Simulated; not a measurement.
# Ga2O3: P on a O site, part 3 of 4

Aim: put P on a O site into a supercell of Ga2O3, relax it, and see where its spin, its levels and any extra charge sit.

DFT PBE, scalar-relativistic, plane waves, PAW. The steps go on from the part before.

### Step 4. The neutral defect

input.yaml reads:

```yaml
crystal:
  lattice:
    - [-4.997398, -2.885249, 4.48355]
    - [4.997398, -2.885249, 4.48355]
    - [0.0, 5.770499, 4.48355]
  atoms:
    - { symbol: Ga, position: [0.8507175781, 0.3568656618, 0.3724958381], spin: 0.2 }
    - { symbol: Ga, position: [0.3428740454, 0.8580488113, 0.359768264] }
    - { symbol: Ga, position: [0.3592322995, 0.3553786855, 0.8590408518] }
    - { symbol: Ga, position: [0.8616110856, 0.8520256022, 0.8520829786] }
    - { symbol: Ga, position: [0.6485921666, 0.1279914284, 0.1431891376], spin: 0.2 }
    - { symbol: Ga, position: [0.1401677982, 0.6415387373, 0.1451452344] }
    - { symbol: Ga, position: [0.1567797604, 0.1405519496, 0.6424531197] }
    - { symbol: Ga, position: [0.6380402922, 0.6484236673, 0.6483519069] }
    - { symbol: Ga, position: [0.1378398802, 0.1444676161, 0.146149123] }
    - { symbol: Ga, position: [0.616373485, 0.677431612, 0.1426418033], spin: 0.2 }
    - { symbol: Ga, position: [0.6413080575, 0.1374904364, 0.6524445796] }
    - { symbol: Ga, position: [0.1522230259, 0.643343354, 0.641666861] }
    - { symbol: Ga, position: [0.361866981, 0.3543687526, 0.3560848359] }
    - { symbol: Ga, position: [0.8583730614, 0.8484038944, 0.363012833] }
    - { symbol: Ga, position: [0.8840031453, 0.3582418814, 0.8229882694], spin: 0.2 }
    - { symbol: Ga, position: [0.347566855, 0.8587109922, 0.8573491821] }
    - { symbol: P, position: [0.7492127617, 0.4162827454, 0.0835074541], spin: 0.26 }
    - { symbol: O, position: [0.2491745856, 0.9035596155, 0.1002513924] }
    - { symbol: O, position: [0.2503077862, 0.4003190832, 0.5968421169] }
    - { symbol: O, position: [0.74975643, 0.901958611, 0.598439434] }
    - { symbol: O, position: [0.9027354344, 0.0871303978, 0.2571852673] }
    - { symbol: O, position: [0.3879162351, 0.602224761, 0.2562568474] }
    - { symbol: O, position: [0.4013521633, 0.0977126623, 0.7523108774] }
    - { symbol: O, position: [0.9089107194, 0.6071157173, 0.7364825428] }
    - { symbol: O, position: [0.5969703363, 0.243521772, 0.4138198992] }
    - { symbol: O, position: [0.0982412771, 0.7483318493, 0.402742771] }
    - { symbol: O, position: [0.1117312086, 0.2441376779, 0.898169371] }
    - { symbol: O, position: [0.590787203, 0.7637722708, 0.8935114294] }
    - { symbol: O, position: [0.2498666096, 0.1001357208, 0.4004429694] }
    - { symbol: O, position: [0.7483172971, 0.6029311962, 0.4126908735] }
    - { symbol: O, position: [0.7512435648, 0.0875013593, 0.8973902591] }
    - { symbol: O, position: [0.2497326309, 0.5970219921, 0.9034925531] }
    - { symbol: O, position: [0.403308306, 0.2486809877, 0.1023939686], spin: 0.07 }
    - { symbol: O, position: [0.9042045312, 0.7563000202, 0.0979101447] }
    - { symbol: O, position: [0.9100594041, 0.2420805878, 0.5987080762] }
    - { symbol: O, position: [0.3977711439, 0.7523915006, 0.5980681084] }
    - { symbol: O, position: [0.0953875175, 0.398294004, 0.2515406057], spin: 0.07 }
    - { symbol: O, position: [0.5895879711, 0.901932958, 0.2584597997] }
    - { symbol: O, position: [0.5952570678, 0.402758497, 0.7446493056] }
    - { symbol: O, position: [0.1019186047, 0.9023325579, 0.7481515088] }
magnetization:
  spin_polarized: true
basis:
  ecutwfc: 420
  fft_grid_basis: typed
kpoints:
  mp_grid: { grid: [3, 3, 3] }
hamiltonian:
  xc: pbe
  pseudopotentials: { kind: paw }
scf:
  occupations: { method: gaussian, width: 0.05 }
output:
  forces: true
  stress: false
  eigenvalues: true
  bader: true
  write_density: true
  volumetric_format: npy
  populations: true
```

Command:

```bash
dft run input.yaml --threads 4 --pin off --max-ram 10240MiB --backend cpu --events-out ev --progress --plain --runs-dir out
```

What it wrote:

```text
Warning: RAYON_NUM_THREADS=4 ignored (pool sized by the plan → 4); use --threads N
[... 10 set-up lines as earlier in the session ...]
Crystal: 40 atoms, lattice volume = 387.883 Å³
Basis set: ecut = 420 eV, 7599 PW (Γ), exchange–correlation on 100×100×100 points (8 copies of the dense FFT grid, shifted against one another)
Bands: 217, of which v1, the nominal top of the filled ones, is band 176 counted from 1 (175 counted from 0)
[... 2 set-up lines as earlier in the session ...]
Magnetic group: BNS 1.1 (UNI 1), of the structure as read, at distance tolerance 7.3e-5 Å
k-points: 14 of 27 (time reversal used)
[... 8 set-up lines as earlier in the session ...]
Starting moments: Σ|m| = 1.2 μB on 7 of 40 sites
[... 2 set-up lines as earlier in the session ...]
SCF iter   1: F=—  HF=-74351.524212 eV  |F-HF|=—  |Δ(HF+E_count)|=         —  Δρ=5.98e-2 (↑5.30e-2 ↓5.98e-2)  dr2=2.86e1  dr2_m=3.55e-1  M=0.682 μB ∫|m|=0.690 μB  β_m=0.30  ethr=3.10e-3  ⟨swp⟩=6.1  Hψ=23258  notcnv=0  defer=305
preconditioner: auto → Kerker (q_TF=auto, 2.683 Å⁻¹)  [metal: Δε(μ)=0.003 eV  Ē_g=18.892 eV  σ=0.050 eV  W_gap=0.03  n_scr=134 (ndim 8)  ℏωp=35.3 eV  f_vac=0.000  D(μ)=8.58/eV (n_scr^D=56)]
spin=Collinear: Kerker preconditioning applied to the charge; magnetization (m = ρ↑ − ρ↓) channel mixes plain (no charge-response kernel on spin).
SCF iter   2: F=—  HF=-74346.973108 eV  |F-HF|=—  |Δ(HF+E_count)|=    4.55e0  Δρ=4.11e-2 (↑3.67e-2 ↓4.11e-2)  dr2=1.60e1  dr2_m=1.87e-1  M=0.836 μB ∫|m|=0.846 μB  β_m=0.30  ethr=3.10e-3  ⟨swp⟩=3.1  Hψ=11398  notcnv=0  defer=980
SCF iter   3: F=—  HF=-74342.330831 eV  |F-HF|=—  |Δ(HF+E_count)|=    4.64e0  Δρ=1.11e-2 (↑1.09e-2 ↓1.11e-2)  dr2=2.88e0  dr2_m=1.07e-1  M=0.953 μB ∫|m|=0.969 μB  β_m=0.30  ethr=3.10e-3  ⟨swp⟩=3.1  Hψ=9687  notcnv=0  defer=980
SCF iter   4: F=—  HF=-74341.888048 eV  |F-HF|=—  |Δ(HF+E_count)|=   4.43e-1  Δρ=7.97e-3 (↑7.97e-3 ↓6.81e-3)  dr2=7.17e-1  dr2_m=6.32e-2  M=0.996 μB ∫|m|=1.023 μB  β_m=0.30  ethr=8.20e-4  ⟨swp⟩=2.9  Hψ=11559  notcnv=0  defer=968
SCF iter   5: F=—  HF=-74341.876074 eV  |F-HF|=—  |Δ(HF+E_count)|=   1.20e-2  Δρ=6.73e-3 (↑6.73e-3 ↓5.72e-3)  dr2=4.13e-1  dr2_m=3.47e-2  M=1.000 μB ∫|m|=1.038 μB  β_m=0.30  ethr=2.04e-4  ⟨swp⟩=3.6  Hψ=8544  notcnv=0  defer=968
SCF iter   6: F=—  HF=-74341.751088 eV  |F-HF|=—  |Δ(HF+E_count)|=   1.25e-1  Δρ=3.16e-3 (↑3.16e-3 ↓2.65e-3)  dr2=1.56e-1  dr2_m=1.92e-2  M=1.000 μB ∫|m|=1.047 μB  β_m=0.30  ethr=1.18e-4  ⟨swp⟩=3.0  Hψ=9606  notcnv=0  defer=968
SCF iter   7: F=—  HF=-74341.707403 eV  |F-HF|=—  |Δ(HF+E_count)|=   4.37e-2  Δρ=2.41e-3 (↑2.14e-3 ↓2.41e-3)  dr2=4.62e-2  dr2_m=1.08e-2  M=1.000 μB ∫|m|=1.055 μB  β_m=0.30  ethr=4.45e-5  ⟨swp⟩=2.9  Hψ=9969  notcnv=0  defer=974
SCF iter   8: F=—  HF=-74341.727109 eV  |F-HF|=—  |Δ(HF+E_count)|=   1.97e-2  Δρ=1.70e-3 (↑1.51e-3 ↓1.70e-3)  dr2=2.67e-2  dr2_m=6.00e-3  M=1.000 μB ∫|m|=1.062 μB  β_m=0.30  ethr=1.32e-5  ⟨swp⟩=1.9  Hψ=7213  notcnv=0  defer=958
Mixer restart at iter 8: flushing history
spin-set hold released at iteration 8 (site moments contracting): the magnetisation degrees of freedom join the quasi-Newton model from the next iteration; the mixer history was flushed
SCF iter   9: F=—  HF=-74341.732360 eV  |F-HF|=—  |Δ(HF+E_count)|=   5.25e-3  Δρ=1.29e-3 (↑1.17e-3 ↓1.29e-3)  dr2=2.11e-2  dr2_m=3.34e-3  M=1.000 μB ∫|m|=1.068 μB  β_m=0.65  ethr=7.59e-6  ⟨swp⟩=2.0  Hψ=5917  notcnv=0  defer=958
preconditioner: auto → Resta (q_TF=auto, 2.683 Å⁻¹)  ε∞=4.8  [insulator: Δε(μ)=0.440 eV  Ē_g=18.074 eV  σ=0.050 eV  W_gap=1.00  n_scr=134 (ndim 8)  ℏωp=35.3 eV  f_vac=0.013  D(μ)=0.00/eV (n_scr^D=0)  ε∞_Penn≈4.8]
spin=Collinear: Resta preconditioning applied to the charge; magnetization (m = ρ↑ − ρ↓) channel mixes plain (no charge-response kernel on spin).
SCF iter  10: F=—  HF=-74341.738507 eV  |F-HF|=—  |Δ(HF+E_count)|=   6.15e-3  Δρ=3.90e-4 (↑3.90e-4 ↓3.60e-4)  dr2=3.04e-3  dr2_m=2.57e-5  M=1.000 μB ∫|m|=1.085 μB  β_m=0.63  ethr=6.01e-6  ⟨swp⟩=2.0  Hψ=9453  notcnv=0  defer=958
SCF iter  11: F=—  HF=-74341.737688 eV  |F-HF|=—  |Δ(HF+E_count)|=   8.20e-4  Δρ=1.67e-4 (↑1.58e-4 ↓1.67e-4)  dr2=6.02e-4  dr2_m=3.93e-5  M=1.000 μB ∫|m|=1.088 μB  β_m=0.76  ethr=8.67e-7  ⟨swp⟩=2.0  Hψ=9367  notcnv=0  defer=958
SCF iter  12: F=—  HF=-74341.737665 eV  |F-HF|=—  |Δ(HF+E_count)|=   2.27e-5  Δρ=6.46e-5 (↑6.37e-5 ↓6.46e-5)  dr2=5.05e-5  dr2_m=5.81e-7  M=1.000 μB ∫|m|=1.087 μB  β_m=0.79  ethr=1.71e-7  ⟨swp⟩=2.0  Hψ=9388  notcnv=0  defer=958
SCF iter  13: F=—  HF=-74341.736902 eV  |F-HF|=—  |Δ(HF+E_count)|=   7.63e-4  Δρ=3.04e-5 (↑3.04e-5 ↓3.01e-5)  dr2=1.22e-5  dr2_m=8.43e-8  M=1.000 μB ∫|m|=1.086 μB  β_m=0.73  ethr=1.44e-8  ⟨swp⟩=2.0  Hψ=10804  notcnv=0  defer=979
SCF iter  14: F=—  HF=-74341.736901 eV  |F-HF|=—  |Δ(HF+E_count)|=   1.05e-6  Δρ=7.35e-6 (↑6.81e-6 ↓7.35e-6)  dr2=7.42e-7  dr2_m=1.95e-8  M=1.000 μB ∫|m|=1.086 μB  β_m=0.83  ethr=3.49e-9  ⟨swp⟩=2.0  Hψ=9623  notcnv=0  defer=979
SCF iter  15: F=—  HF=-74341.736901 eV  |F-HF|=—  |Δ(HF+E_count)|=   4.22e-7  Δρ=3.64e-6 (↑3.55e-6 ↓3.64e-6)  dr2=1.68e-7  dr2_m=1.34e-9  M=1.000 μB ∫|m|=1.086 μB  β_m=0.81  ethr=2.11e-10  ⟨swp⟩=2.0  Hψ=10011  notcnv=0  defer=979
SCF iter  16: F=-74341.736901 eV  HF=-74341.736901 eV  |F-HF|=1.34e-8  |Δ(HF+E_count)|=   2.78e-8  Δρ=1.78e-6 (↑1.78e-6 ↓1.78e-6)  dr2=3.87e-8  dr2_m=2.05e-10  M=1.000 μB ∫|m|=1.086 μB  ethr=2.85e-11  ⟨swp⟩=13.7  Hψ=33091  notcnv=0
SCF 1 converged in 16 iterations: F = -74341.736901 eV  dr2 = 3.87e-8
SCF converged after 16 iterations
Magnetization: 1.0000 μB (176.0000 up, 175.0000 down)
Absolute magnetization: 1.0884 μB (∫|ρ↑−ρ↓|, with the PAW one-centre terms)
Spin contamination: 0.0032 ħ² per cell (⟨S²⟩ above its minimum at these occupations)
Per-site moments (μB) at R_I (Å): [(0.012620938672655643, 0.7706815104876299), (0.00014883378251390257, 0.778990313872346), (-0.0003225093837781609, 0.7877384874969324), (0.0010332600104919734, 0.780571683598446), (0.011713250706450058, 0.770566828159872), (-0.0003120170901311434, 0.7878925677273785), (0.00014504588752957374, 0.7786946204841604), (0.0010645145863262687, 0.7810888189553558), (0.0019679586496294224, 0.7885629817620714), (-0.0007900386463547168, 0.7785964110046831), (0.00019720319819330954, 0.7788313932672438), (-2.5575828437827986e-5, 0.7815078057670485), (0.0019997168033789596, 0.7886600347349272), (0.0002626045860919597, 0.7787592634439837), (-0.0008678079208800517, 0.7784807968905404), (-1.8769748951793446e-5, 0.7813267900839118), (0.2618813742904587, 0.8830130437570113), (0.0025568892975272586, 0.788601192347282), (0.0026765042986574552, 0.7886409190370809), (0.005603746697870789, 0.7841026983071766), (0.010529749903186955, 0.7840470967265142), (0.008482256735268989, 0.7890394069939626), (0.0011845582806393937, 0.7788313932672438), (0.002957229372388072, 0.7815078057670485), (0.010477033504044312, 0.7839620034151537), (0.0012406129395445811, 0.7787592634439837), (0.008034898969840588, 0.7876502372624085), (0.003674293500261214, 0.7813267900839118), (0.004613766259547768, 0.7786946204841604), (0.026347832294696814, 0.7810888189553558), (0.02535185516210444, 0.780571683598446), (-4.793365602084714e-5, 0.7957934495067556), (0.06506806064029315, 0.7973532943385008), (0.030920505117427076, 0.7878925677273785), (0.000648252152986908, 0.7706815104876299), (0.0008456771554853532, 0.7898001159453086), (0.06705420142880274, 0.7971822413433064), (0.0006932388084876979, 0.770566828159872), (0.03443580328732602, 0.7877384874969324), (0.0008085426620322231, 0.7895973022734208)]
Free energy (F): -74341.736901 eV
Harris-Foulkes:  -74341.736901 eV  (|F-HF|=1.34e-8)
Internal energy: -74341.736901 eV  (E = F + TS)
E sigma→0 (E₀):  -74341.736901 eV
Fermi energy:    11.174486 eV
--- Per-component energies (eV) ---
  E_band       = 150.526894
  E_kinetic    = 6017.062524
  E_local      = -34167.058799  (includes V_loc(G=0)·N_el)
  E_nonlocal   = 8078.218211
  E_hartree    = 15522.868510
  E_xc         = -2853.219362
  E_vxc        = -3149.210323  (∫ρ·V_xc dr)
  E_paw        = -36186.578682  (= ΣΔE_a)
  E_vpaw       = -7674.259956  (= ΣTr[D̂ρ^β])
  E_aug_tail   = 0.055759  (compensation charges beyond the density's cutoff)
  E_ewald      = -30753.085061
  E_smearing   = -0.000000  (= −TS)
  E_closure    = 0.000000  (closes the sum)
  Σ components = -74341.736901   (vs F -74341.736901, Δ=0.00e0)
--- Forces (eV/Å), atoms counted from 1 ---
  atom   1  Ga    -0.01299718    -0.00078806     0.00564542
  atom   2  Ga     0.00149500     0.00531948     0.00289204
  atom   3  Ga    -0.00480021    -0.00055181    -0.00050548
  atom   4  Ga     0.00501845    -0.00241097    -0.00362977
  atom   5  Ga     0.00588067     0.01580673    -0.00741462
  atom   6  Ga     0.00013892     0.00590906     0.00007013
  atom   7  Ga    -0.00360482     0.00039319    -0.00125845
  atom   8  Ga    -0.00261290    -0.00327498     0.00278443
  atom   9  Ga     0.01123246     0.00376132     0.00065275
  atom  10  Ga     0.02806157    -0.00588053    -0.00219542
  atom  11  Ga    -0.00193914    -0.00241436    -0.00755747
  atom  12  Ga     0.00474761    -0.00380258    -0.00462673
  atom  13  Ga    -0.00927730    -0.00479665    -0.00057752
  atom  14  Ga     0.00251919    -0.00019665     0.00709449
  atom  15  Ga    -0.00197244    -0.02214703     0.00485343
  atom  16  Ga     0.00394901    -0.00758910     0.00156677
  atom  17  P     -0.03039558     0.04197991    -0.00321107
  atom  18  O     -0.00594132    -0.00093680    -0.00178539
  atom  19  O      0.00062243     0.00405696     0.00194429
  atom  20  O      0.00086175    -0.00092909     0.00064940
  atom  21  O      0.00404474    -0.00337095    -0.00166721
  atom  22  O     -0.00772565    -0.00755516     0.00233438
  atom  23  O     -0.00203535     0.00178430     0.00077758
  atom  24  O     -0.00427312     0.00182508     0.00136695
  atom  25  O      0.00115973    -0.00472107    -0.00087043
  atom  26  O     -0.00259358     0.00142680     0.00000265
  atom  27  O      0.00263230     0.00400824     0.00037124
  atom  28  O     -0.00239531     0.01097805     0.00246668
  atom  29  O      0.00010700     0.00038520     0.00052532
  atom  30  O      0.00577505    -0.00864413    -0.00620365
  atom  31  O      0.00045429    -0.00643200     0.00400885
  atom  32  O      0.00089132     0.00038500    -0.00093343
  atom  33  O      0.00363239    -0.00625916    -0.00220712
  atom  34  O     -0.00012286    -0.00164533     0.00671701
  atom  35  O      0.00074708     0.00259786    -0.00061578
  atom  36  O      0.00473280     0.00297678    -0.00133323
  atom  37  O      0.00396560    -0.00668267     0.00500556
  atom  38  O      0.00164960    -0.00065910     0.00106739
  atom  39  O      0.00285652     0.00045610    -0.00789953
  atom  40  O     -0.00450283    -0.00234733     0.00169781
  max |Σ_I F_I| component: 1.45e-5 eV/Å
--- Band table (eV; the first three rows and the last of 28) ---
  k-point 0 ↑: bands = ["-9.6286", "-8.9331", "-8.7001", "-8.6846", "-8.3628", "-8.2019", "-8.0365", "-8.0206", "-7.9452", "-7.8988", "-7.8669", "-7.7915", "-7.7494", "-7.6759", "-7.6749", "-7.5963", "-7.5610", "-7.5541", "-7.5324", "-7.5256", "-7.4557", "-7.3761", "-7.3507", "-3.3476", "-3.3182", "-3.3078", "-3.2785", "-3.2486", "-3.2412", "-3.2158", "-3.1979", "-3.1974", "-3.1834", "-3.1826", "-3.1664", "-3.1530", "-3.1475", "-3.1389", "-3.1380", "-3.1250", "-3.1195", "-3.1173", "-3.1085", "-3.1049", "-3.0979", "-3.0940", "-3.0904", "-3.0858", "-3.0815", "-3.0762", "-3.0639", "-3.0617", "-3.0502", "-3.0384", "-3.0208", "-3.0151", "-3.0110", "-3.0077", "-2.9728", "-2.9721", "-2.9670", "-2.9577", "-2.9420", "-2.9390", "-2.9333", "-2.9313", "-2.9023", "-2.8943", "-2.8876", "-2.8833", "-2.8777", "-2.8625", "-2.8569", "-2.8499", "-2.8399", "-2.8370", "-2.8318", "-2.8197", "-2.8102", "-2.8045", "-2.7975", "-2.7818", "-2.7710", "-2.7681", "-2.7531", "-2.7444", "-2.7363", "-2.7334", "-2.7265", "-2.7166", "-2.6931", "-2.6815", "-2.6584", "-2.6349", "-2.5623", "-2.5030", "-2.3987", "-2.3808", "-2.1457", "-1.9811", "-1.9622", "-1.8901", "-1.8749", "0.3377", "2.1869", "2.8946", "3.0726", "3.0899", "3.1988", "3.6936", "3.7907", "3.8006", "4.0573", "4.2548", "4.6454", "4.6958", "4.7713", "4.9718", "5.0123", "5.0257", "5.0713", "5.0852", "5.2763", "5.4190", "5.4583", "5.6235", "5.6344", "5.6726", "5.7036", "5.7172", "5.8243", "5.9081", "6.0443", "6.4183", "6.4469", "6.5503", "6.5877", "6.6864", "6.8160", "6.8928", "6.8985", "6.9918", "7.1278", "7.7699", "7.8664", "7.9943", "8.0023", "8.1002", "8.1785", "8.1858", "8.1912", "8.2288", "8.3682", "8.3920", "8.5013", "8.5050", "8.5360", "8.5546", "8.5908", "8.6535", "8.7484", "8.8174", "8.8831", "8.9634", "9.0180", "9.0347", "9.0589", "9.1580", "9.2011", "9.2452", "9.2508", "9.2847", "9.2968", "10.3914", "10.7434", "10.8260", "12.6419", "15.4721", "15.9709", "16.1862", "16.1950", "16.2546", "16.2613", "16.3972", "16.4614", "16.8323", "16.8608", "17.0552", "17.1308", "17.2059", "17.3908", "17.8466", "18.0037", "18.0872", "18.2625", "18.7093", "18.7288", "18.7662", "18.8244", "19.0733", "19.0803", "19.5131", "19.5570", "19.8337", "19.8439", "19.8888", "20.1084", "20.5751", "20.5894", "20.5941", "20.8509", "20.9359", "20.9424", "21.1968", "21.2222", "21.3515", "21.5739"]
[... 3 lines left out ...]
--- Löwdin populations: 40 sites ---
  site symbol       q [e]    m [muB]
     0     Ga     12.1090     0.0317
     1     Ga     11.9701    -0.0000
     2     Ga     11.9852    -0.0024
     3     Ga     11.9786     0.0017
     4     Ga     12.1113     0.0290
     5     Ga     11.9850    -0.0024
     6     Ga     11.9701    -0.0000
     7     Ga     11.9788     0.0017
     8     Ga     11.9805     0.0043
     9     Ga     12.1827    -0.0064
    10     Ga     11.9781    -0.0010
    11     Ga     11.9800    -0.0003
    12     Ga     11.9805     0.0045
    13     Ga     11.9780    -0.0009
    14     Ga     12.1825    -0.0067
    15     Ga     11.9800    -0.0003
    16      P      4.8385     0.5869
    17      O      6.6454     0.0029
    18      O      6.6455     0.0030
    19      O      6.6404     0.0062
    20      O      6.6473     0.0124
    21      O      6.6388     0.0094
    22      O      6.6409     0.0014
    23      O      6.6479     0.0036
    24      O      6.6474     0.0124
    25      O      6.6408     0.0015
    26      O      6.6387     0.0089
    27      O      6.6480     0.0044
    28      O      6.6389     0.0051
    29      O      6.6449     0.0300
    30      O      6.6453     0.0289
    31      O      6.6432     0.0000
    32      O      6.6305     0.0712
    33      O      6.6490     0.0350
    34      O      6.6211     0.0012
    35      O      6.6407     0.0010
    36      O      6.6302     0.0735
    37      O      6.6209     0.0013
    38      O      6.6483     0.0390
    39      O      6.6407     0.0009
  spilling = 0.003123 (of n_electrons = 351.000000)
--- Bader charges: 40 sites ---
  site symbol  charge [e]  shift [e]    m [muB]
     0     Ga      1.7661     0.0101     0.0348
     1     Ga      1.9214     0.0125     0.0003
     2     Ga      1.9059     0.0116    -0.0010
     3     Ga      1.9140     0.0121     0.0020
     4     Ga      1.7633     0.0101     0.0321
     5     Ga      1.9060     0.0116    -0.0010
     6     Ga      1.9214     0.0125     0.0003
     7     Ga      1.9140     0.0121     0.0020
     8     Ga      1.9094     0.0114     0.0042
     9     Ga      1.6869     0.0120    -0.0011
    10     Ga      1.9155     0.0121     0.0003
    11     Ga      1.9143     0.0122    -0.0001
    12     Ga      1.9090     0.0114     0.0044
    13     Ga      1.9154     0.0121     0.0004
    14     Ga      1.6858     0.0120    -0.0013
    15     Ga      1.9141     0.0122    -0.0001
    16      P     -0.6103     0.0079     0.5649
    17      O     -1.2811     0.0076     0.0030
    18      O     -1.2812     0.0075     0.0031
    19      O     -1.2711     0.0081     0.0063
    20      O     -1.2656     0.0072     0.0126
    21      O     -1.2743     0.0082     0.0097
    22      O     -1.2818     0.0086     0.0012
    23      O     -1.2838     0.0082     0.0032
    24      O     -1.2655     0.0072     0.0125
    25      O     -1.2817     0.0086     0.0013
    26      O     -1.2744     0.0082     0.0092
    27      O     -1.2836     0.0081     0.0040
    28      O     -1.2752     0.0086     0.0053
    29      O     -1.2587     0.0074     0.0294
    30      O     -1.2589     0.0074     0.0283
    31      O     -1.2805     0.0075    -0.0001
    32      O     -1.2509     0.0069     0.0743
    33      O     -1.2678     0.0068     0.0360
    34      O     -1.2701     0.0092     0.0006
    35      O     -1.2797     0.0081     0.0010
    36      O     -1.2504     0.0069     0.0765
    37      O     -1.2699     0.0092     0.0007
    38      O     -1.2663     0.0068     0.0399
    39      O     -1.2798     0.0081     0.0009
  estimated error of the sums over rays = 4.4e-4 e
```

Run time: 2.3 min. Hardware: 4 threads of AMD EPYC 9R45 (Zen 5), shared host; peak memory 2.9 GiB.

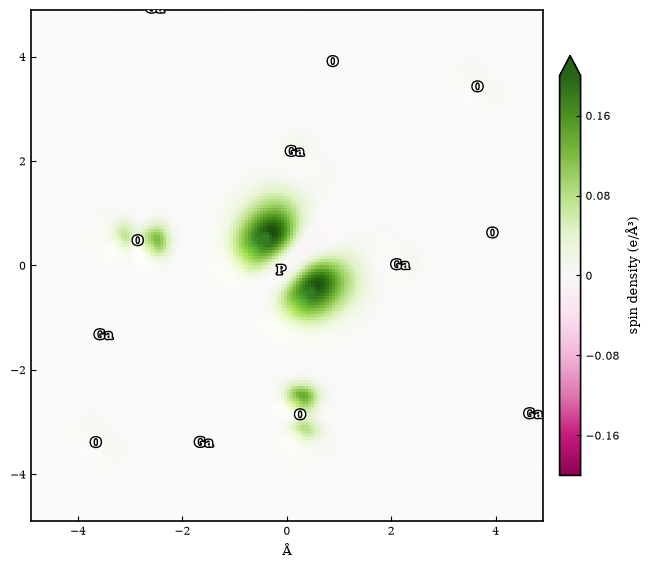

Spin density (up less down): a map on a plane through the defect site (centre) and two of its neighbours.

How large is the moment, and where does it sit?

- The supercell carries 1.0 μB.
- The unpaired spin is localised: over 95 % lies on the atoms within 3.2 Å of the site, which are 40 % of all atoms; mostly on the P atom at the site (55 %) and two O atoms 2.8 Å from the site (15 % together).

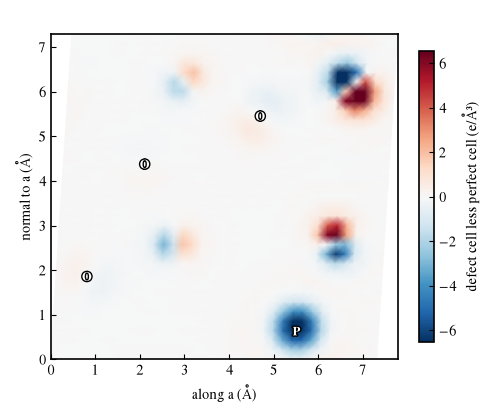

Density of the defect cell less that of the perfect one in a lattice plane of the grid's cell (edges 7.31 and 7.31 Å, at 0.398 of the third edge), which holds P and O; moved atoms show as pairs of gain and loss.

(Part 3 of 4 ends here.)
